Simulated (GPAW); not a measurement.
## Energy-loss spectra of AlN at finite momentum

What would EELS show for AlN at finite q? The cell comes from an older database entry, whose edges can differ from later determinations, mostly by under a per cent.

Calculated with GPAW 26.7.0; DFT, LDA, plane-wave PAW (GPAW data sets), scalar-relativistic, RPA, finite momentum transfer.

The database entry behind the starting cell differs from later determinations by our own check (inner coordinate u about 0.002 short), so it need not match the best structure at ambient conditions.

### Step 1. Set-up

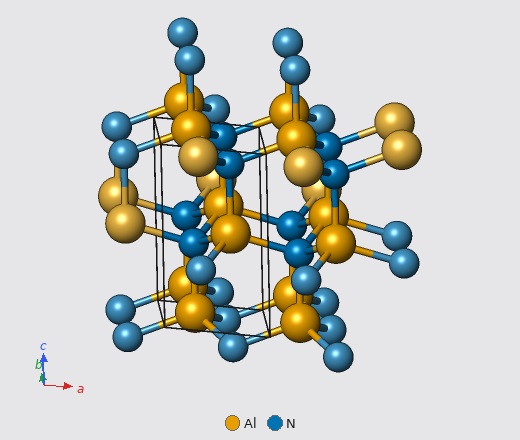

The starting structure, seen slightly off an axis (aluminium orange, nitrogen blue). 2×2×1 cells are drawn. Some periodic images of atoms are drawn too.

Structure file:

```xyz
4
Lattice="3.1130 0.0000 0.0000 -1.5565 2.6959 0.0000 0.0000 0.0000 4.9810" Properties=species:S:1:pos:R:3 pbc="T T T"
Al    1.5565    0.8986    2.4905
Al    0.0000    1.7973    0.0000
N     1.5565    0.8986    4.3833
N     0.0000    1.7973    1.8928
```

### Step 2. Bands for the response

At the fixed density, many empty bands are solved on the mesh of the response, since the spectrum sums over them.

This step: DFT, LDA, plane-wave PAW (GPAW data sets), scalar-relativistic, bands at fixed density (GPAW 26.7.0).

nscf.py

```python
from ase.dft.bandgap import bandgap
from gpaw import GPAW, FermiDirac

calc = GPAW('gs.gpw').fixed_density(kpts={'size': (12, 12, 6), 'gamma': True}, nbands=47, convergence={'bands': 41},
                                    occupations=FermiDirac(0.001), txt='nscf.txt')
print('gap (eV)', bandgap(calc, output=None)[0])
print('direct gap (eV)', bandgap(calc, direct=True, output=None)[0])
print('top band over the Fermi level (eV)', min(calc.get_eigenvalues(kpt=k)[40] for k in range(len(calc.get_ibz_k_points()))) - calc.get_fermi_level())
calc.write('full.gpw', mode='all')
```

Launch:

```sh
> OMP_NUM_THREADS=1 python nscf.py
```

Numbers of over 12 decimals in the logs are rounded to 6 here.

The log of the run:

```text
Diagonalizing LCAO Hamiltonian
Converting LCAO to pw mode
convergence criteria:
- Maximum integral of absolute [eigenst]ate change: 4e-08 eV^2 / valence electron
maximum number of iterations: 150

SCF iterations
|iter     |      energy | eigst |  dens |
|iter:   1||             | +3.70 |       |
|iter:   2||             | +2.46 |       |
|iter:   3||             | +1.46 |       |
[...]
|iter:  12||             | -7.02 |       |
|iter:  13||             | -7.40 |       |
|iter:  14||             | -7.80c|       |
SCF steps: 14
  __  _  _
 | _ |_)|_||  |
 |__||  | ||/\| - 26.7.0

Versions:
  Python: 3.12.14
  ASE:    3.29.0
  Numpy:  2.5.5
  Scipy:  1.18.1
  Libxc:  7.0.0

Input parameters:
  mode=PW(ecut=500.0),
  convergence={'bands': 41},
  gpts=array([18, 18, 27]),
  kpts=MonkhorstPack(size=(12, 12, 6), gamma=True),
  maxiter=150,
  nbands=47,
  occupations=Occupations(name='fermi-dirac', width=0.001, fixmagmom=False),
  parallel={},
  xc=XC(name='LDA')

--- standard output ---
gap (eV) 4.179112
direct gap (eV) 4.179112
top band over the Fermi level (eV) 38.638553
```

It took 2.3 min on 1 thread of Arm Neoverse V1, shared host; peak memory 0.25 GiB.

Numbers from this step:

```
gap on the k-mesh      : 4.179 eV
direct gap on the mesh : 4.179 eV
```

### Step 3. Loss at finite momentum

The inverse dielectric function at finite momentum is what electrons and inelastic X-rays measure.

This step: DFT, LDA, plane-wave PAW (GPAW data sets), scalar-relativistic, RPA, finite momentum transfer (GPAW 26.7.0).

eels.py

```python
import numpy as np
from gpaw.response.df import DielectricFunction

df = DielectricFunction('full.gpw', frequencies={'type': 'nonlinear', 'domega0': 0.03, 'omega2': 8},
                        ecut=50,
                        eta=0.15,
                        nbands=41,
                        txt='df.txt')
for i, q_c in enumerate([[0.0833333333, 0.0000000000, 0.0000000000], [0.1666666667, 0.0000000000, 0.0000000000], [0.2500000000, 0.0000000000, 0.0000000000], [0.3333333333, 0.0000000000, 0.0000000000], [0.4166666667, 0.0000000000, 0.0000000000]]):
    df.get_eels_spectrum(xc='RPA', q_c=np.array(q_c), filename=f'eels_{i}.csv')
```

Launch:

```sh
> OMP_NUM_THREADS=1 python eels.py
```

The log of the run:

```text
Using integrator: PointIntegrator
NonLinearFrequencyDescriptor(from 0.000 to 61.537 eV, 491 points)
Nonperiodic BCs:  [False False False]
Using integrator: PointIntegrator
NonLinearFrequencyDescriptor(from 0.000 to 61.537 eV, 491 points)
Nonperiodic BCs:  [False False False]

Calculating chi0 body with:
    Ground state adapter containing:
    Number of spins: 1
    Number of kpoints: 864
    Number of irreducible kpoints: 100
    Number of completely occupied states: 8
    Number of partially occupied states: 8

    Linear response parametrization:
    q_c: [0.0833333333, 0.0, 0.0]
    Number of frequency points: 491
    Planewave cutoff: 50.0
    Number of bands: 41
    Number of planewaves: 35
    Broadening (eta): 0.15

Integrating chi0 body.

Symmetries of q_c:
    Direct symmetries (Uq -> q): 2
    Indirect symmetries (TUq -> q): 0
In total 2 allowed symmetries.

468 groups of equivalent kpoints. 45.833333% reduction.

Integral kind: spectral function
```

Elapsed: 2.3 min, on 1 thread; peak memory 0.23 GiB.

Read-outs, printed or worked out from the files:

| Item | Value |
| --- | --- |
| centre of weight of the strongest loss peak in the window | 21.29 eV |

The loss function −Im 1/ε(q,E) has structure finer than the step of the table below, so its rows give means over 5 eV, whole bins alone (the curve runs from 0 to 36 eV). Peaks (eV: height): q = 0.19 Å⁻¹ 21.6: 3.21; q = 0.39 Å⁻¹ 21.6: 2.51; q = 0.58 Å⁻¹ 21.8: 2.11; q = 0.78 Å⁻¹ 21.5: 1.71; q = 0.97 Å⁻¹ 21.6: 1.35, 28.7: 1.18.

The momentum lies along (0.87, 0.50, 0.00). The loss function −Im 1/ε(q,E) by energy loss; means over each step:

```tsv
energy loss (eV)	q = 0.19 Å⁻¹	q = 0.39 Å⁻¹	q = 0.58 Å⁻¹	q = 0.78 Å⁻¹	q = 0.97 Å⁻¹
5	0.0291	0.0280	0.0254	0.0223	0.0196
10	0.203	0.191	0.170	0.151	0.135
15	0.362	0.371	0.381	0.391	0.395
20	1.95	1.76	1.52	1.26	1.02
25	1.19	1.22	1.21	1.13	1.00
30	0.603	0.644	0.724	0.817	0.896
```

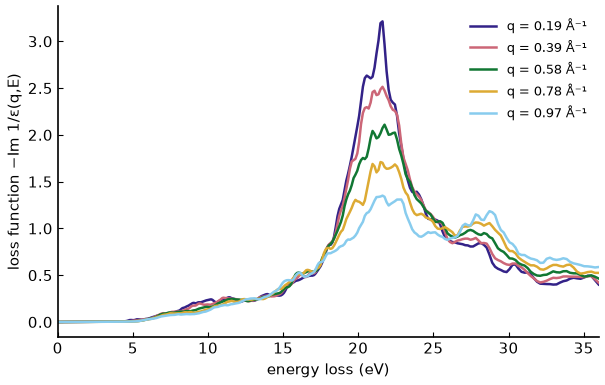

Loss function −Im 1/ε(q,E) against energy loss.

### Step 4. What came out

```yaml
centre_of_weight_of_the_strongest_loss_peak_in_the_window: 21.3 eV
```

In words: At q = 0.19 Å⁻¹ the loss function has distinct maxima near 21.6 eV. Loss at finite momentum: the centre of weight of the main loss peak, taken over the points above half height, moves from 21.3 eV at q = 0.19 Å⁻¹ to 21.7 eV at 0.58 Å⁻¹. Heights and fine structure depend on the k-mesh and the broadening typed. The window ends at 36 eV, and stronger loss can lie above it. Excitons are missing, and the LDA gap sets the onset of loss too low as a rule.

[Machine, clock and banner lines and Python warnings are left out of the logs.]

[Logs are printed without paths, hosts, clocks, repeated set-up lines and the standing remarks that a program may print on its own settings, such as how far it seeks lower states.]

[Hosts, paths, dates, database ids (printed as entryN), source tags and the programs' standing remarks are cut or masked in the printed files.]
